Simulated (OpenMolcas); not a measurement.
Run report: Mn⁴⁺, multiconfigurational calculation

Mn⁴⁺, among 2 point charges of −1.5 e at 2.06 Å, linear (D∞h), whose field is part of the energies. Computed at this level: state-averaged SS-CASPT2, IPEA shift 0.25, imaginary shift 0.1 hartree, closed shells 3s 3p correlated, active space 3 electrons in the shell 3d, basis ANO-RCC-VDZP, DKH2 scalar Hamiltonian, spin-orbit coupling by RASSI with atomic mean-field integrals (OpenMolcas).

**Input**
```
&GATEWAY
Coord
1

Mn 0.0 0.0 0.0
Basis=ANO-RCC-VDZP
Group=XYZ
NoMove
AngMom=0.0 0.0 0.0
AMFI
XField
1 Angstrom 0
0.000000 0.000000 2.060000 -1.500000
&SEWARD
&RASSCF
FileOrb=start.orb
Symmetry=1
Spin=4
nActEl=3 0 0
Inactive=3 6
Ras2=5 0
CIRoot=10 10 1
SDav=10
CIMx=300
Iter=120 100
PrWF=0.3
OrbListing=Nothing
MaxOrb=0
>>> COPY $Project.JobIph JOB001
&RASSCF
FileOrb=start.orb
Symmetry=1
Spin=2
nActEl=3 0 0
Inactive=3 6
Ras2=5 0
CIRoot=40 40 1
SDav=40
CIMx=300
Iter=120 100
PrWF=0.3
OrbListing=Nothing
MaxOrb=0
>>> COPY $Project.JobIph JOB002
&RASSI
NrOfJobIphs=2 10 40
1 2 3 4 5 6 7 8 9 10
1 2 3 4 5 6 7 8 9 10 11 12 13 14 15 16 17 18 19 20 21 22 23 24 25 26 27
28 29 30 31 32 33 34 35 36 37 38 39 40
IphNames
JOB001
JOB002
EJob
SpinOrbit
DIPRint=1.0
SOCoupling=1000.0
Subsets=2
Property=9
'ANGMOM' 1 'ANGMOM' 2 'ANGMOM' 3 'MLTPL  1' 1 'MLTPL  1' 2 'MLTPL  1' 3
'AMFI' 1 'AMFI' 2 'AMFI' 3
SOProperty=3
'ANGMOM' 1 'ANGMOM' 2 'ANGMOM' 3
>>> COPY JOB001 $Project.JobIph
&CASPT2
Multistate=10 1 2 3 4 5 6 7 8 9 10
NoMult
Frozen=2 3
IPEA=0.25
Imaginary=0.1
MaxIter=60
WThr=0.0 0.3 0.05
PrWF=0.5
NoMix
>>> COPY JOB002 $Project.JobIph
&CASPT2
Multistate=40 1 2 3 4 5 6 7 8 9 10 11 12 13 14 15 16 17 18 19 20 21 22
23 24 25 26 27 28 29 30 31 32 33 34 35 36 37 38 39 40
NoMult
Frozen=2 3
IPEA=0.25
Imaginary=0.1
MaxIter=60
WThr=0.0 0.3 0.05
PrWF=0.5
NoMix
```

The file start.orb holds starting orbitals from an earlier step. A driver script formed the levels outside the program, from RASSI's spin-orbit matrix and the CASPT2 energies (for multi-state variants, the effective Hamiltonian), averaged over the components of each term or state. The log and the time are those of the CASPT2 step.

Hardware: 1 thread of Arm Neoverse V2, 24 GiB of memory available, shared host.

Command:
```bash
OMP_NUM_THREADS=1 MOLCAS_MEM=1689 MOLCAS_PROJECT=a pymolcas a.inp > a.log  # once for each step of the input, in one work folder
```

**The program's output (extracts)**
```
--- CASPT2 ---
Orbital specifications:
      -----------------------

      Symmetry species                           1   2
                                                ag  au
      Frozen orbitals                            2   3
      Inactive orbitals                          1   3
      Active orbitals                            5   0
      Secondary orbitals                         7  13
      Deleted orbitals                           0   0
      Number of basis functions                 15  19
Type of calculation                        SS-CASPT2
      Fock operator                              state-specific
      IPEA shift                                 0.25
      Real shift                                 0.00
      Imaginary shift                            0.10
      The input orbitals will be transformed to quasi-canonical
Reference energy:       -1156.6436461410
      E2 (Non-variational):      -0.2301845805
      Shift correction:          -0.0000548485
      E2 (Variational):          -0.2302394290
      Total energy:           -1156.8738855700
      Residual norm:              0.0000002387
      Reference weight:           0.96711
      Contributions to the CASPT2 correlation energy
      Active & Virtual Only:         -0.0120632210
      One Inactive Excited:          -0.1005260658
      Two Inactive Excited:          -0.1175952938
Reference energy:       -1156.6436461410
      E2 (Non-variational):      -0.2301845840
      Shift correction:          -0.0000548485
      E2 (Variational):          -0.2302394326
      Total energy:           -1156.8738855735
      Residual norm:              0.0000002387
      Reference weight:           0.96711
      Contributions to the CASPT2 correlation energy
      Active & Virtual Only:         -0.0120632226
      One Inactive Excited:          -0.1005260681
      Two Inactive Excited:          -0.1175952933
::    CASPT2 Root  1     Total energy:  -1156.87388557
::    CASPT2 Root  2     Total energy:  -1156.87388557
::    CASPT2 Root  3     Total energy:  -1156.87174108
::    CASPT2 Root  4     Total energy:  -1156.86581362
::    CASPT2 Root  5     Total energy:  -1156.86581362
::    CASPT2 Root  6     Total energy:  -1156.85883602
::    CASPT2 Root  7     Total energy:  -1156.85883602
::    CASPT2 Root  8     Total energy:  -1156.79647848
::    CASPT2 Root  9     Total energy:  -1156.79647850
::    CASPT2 Root 10     Total energy:  -1156.76332403
--- CASPT2 ---
Orbital specifications:
      -----------------------

      Symmetry species                           1   2
                                                ag  au
      Frozen orbitals                            2   3
      Inactive orbitals                          1   3
      Active orbitals                            5   0
      Secondary orbitals                         7  13
      Deleted orbitals                           0   0
      Number of basis functions                 15  19
Type of calculation                        SS-CASPT2
      Fock operator                              state-specific
      IPEA shift                                 0.25
      Real shift                                 0.00
      Imaginary shift                            0.10
      The input orbitals will be transformed to quasi-canonical
Reference energy:       -1156.5521078684
      E2 (Non-variational):      -0.2381281935
      Shift correction:          -0.0000614510
      E2 (Variational):          -0.2381896445
      Total energy:           -1156.7902975129
      Residual norm:              0.0000002171
      Reference weight:           0.96518
      Contributions to the CASPT2 correlation energy
      Active & Virtual Only:         -0.0135729007
      One Inactive Excited:          -0.1056590465
      Two Inactive Excited:          -0.1188962462
Reference energy:       -1156.5521078684
      E2 (Non-variational):      -0.2381381214
      Shift correction:          -0.0000614301
      E2 (Variational):          -0.2381995516
      Total energy:           -1156.7903074200
      Residual norm:              0.0000002132
      Reference weight:           0.96518
      Contributions to the CASPT2 correlation energy
      Active & Virtual Only:         -0.0135709721
      One Inactive Excited:          -0.1056704827
      Two Inactive Excited:          -0.1188966667
::    CASPT2 Root  1     Total energy:  -1156.79029751
::    CASPT2 Root  2     Total energy:  -1156.79030742
::    CASPT2 Root  3     Total energy:  -1156.78742671
::    CASPT2 Root  4     Total energy:  -1156.78742470
::    CASPT2 Root  5     Total energy:  -1156.78307079
::    CASPT2 Root  6     Total energy:  -1156.78302931
::    CASPT2 Root  7     Total energy:  -1156.78139805
::    CASPT2 Root  8     Total energy:  -1156.78139806
::    CASPT2 Root  9     Total energy:  -1156.77978161
::    CASPT2 Root 10     Total energy:  -1156.77023663
::    CASPT2 Root 11     Total energy:  -1156.77023684
::    CASPT2 Root 12     Total energy:  -1156.76829690
::    CASPT2 Root 13     Total energy:  -1156.76829689
::    CASPT2 Root 14     Total energy:  -1156.76682559
::    CASPT2 Root 15     Total energy:  -1156.75586327
::    CASPT2 Root 16     Total energy:  -1156.75581717
::    CASPT2 Root 17     Total energy:  -1156.76158327
::    CASPT2 Root 18     Total energy:  -1156.74444818
::    CASPT2 Root 19     Total energy:  -1156.74442843
::    CASPT2 Root 20     Total energy:  -1156.74553492
::    CASPT2 Root 21     Total energy:  -1156.74543556
::    CASPT2 Root 22     Total energy:  -1156.73839282
::    CASPT2 Root 23     Total energy:  -1156.73839281
::    CASPT2 Root 24     Total energy:  -1156.73745611
::    CASPT2 Root 25     Total energy:  -1156.74212125
::    CASPT2 Root 26     Total energy:  -1156.74212125
::    CASPT2 Root 27     Total energy:  -1156.73881573
::    CASPT2 Root 28     Total energy:  -1156.73881088
::    CASPT2 Root 29     Total energy:  -1156.67934346
::    CASPT2 Root 30     Total energy:  -1156.67935024
```

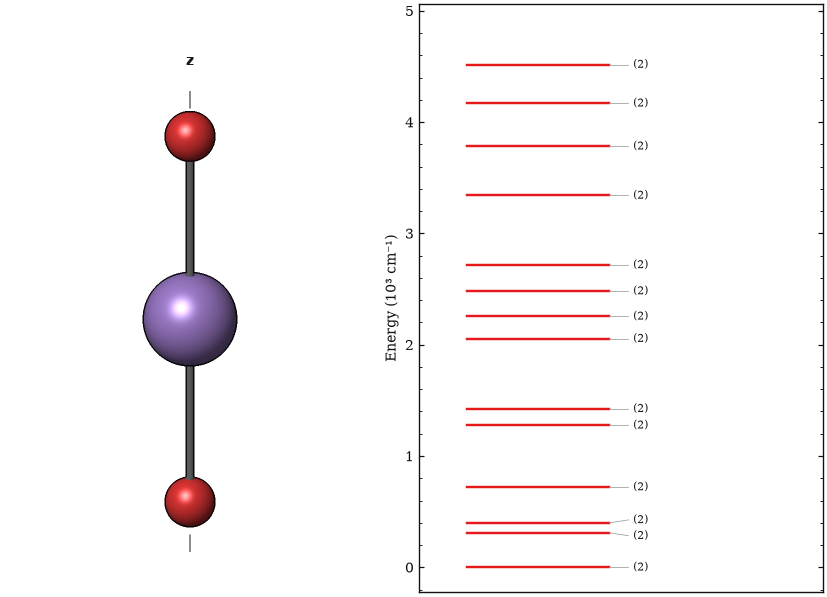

Mn⁴⁺ (3d³) among 2 point charges of −1.5 e at 2.06 Å, arranged as: linear (D∞h), with its levels. Labels give the representation in O, Td, D4 or D3 as the site allows (double group for half-integer spin) where it could be assigned and, in brackets, the degeneracy; spin-free states, where drawn, share the zero of the spin-orbit levels. The ground level is a Kramers doublet, 100 % from states of spin multiplicity 4. Its principal g values are 0.97, 0.97 and 1.93. The next level lies at 310 cm⁻¹.

**Summary**

- outcome: converged
- energy of the lowest spin-free term: −1156.87389 hartree
- energy of the lowest spin-orbit level: −1156.87664 hartree
- CASPT2 correlation energy: −0.2302 hartree
- largest spread among components of a term: 41.0 cm⁻¹
- lowest reference weight: 0.960
- wall time: 2.4 s

**Notes**

Caveats: point charges lack covalency, field too small at true ligand charges.
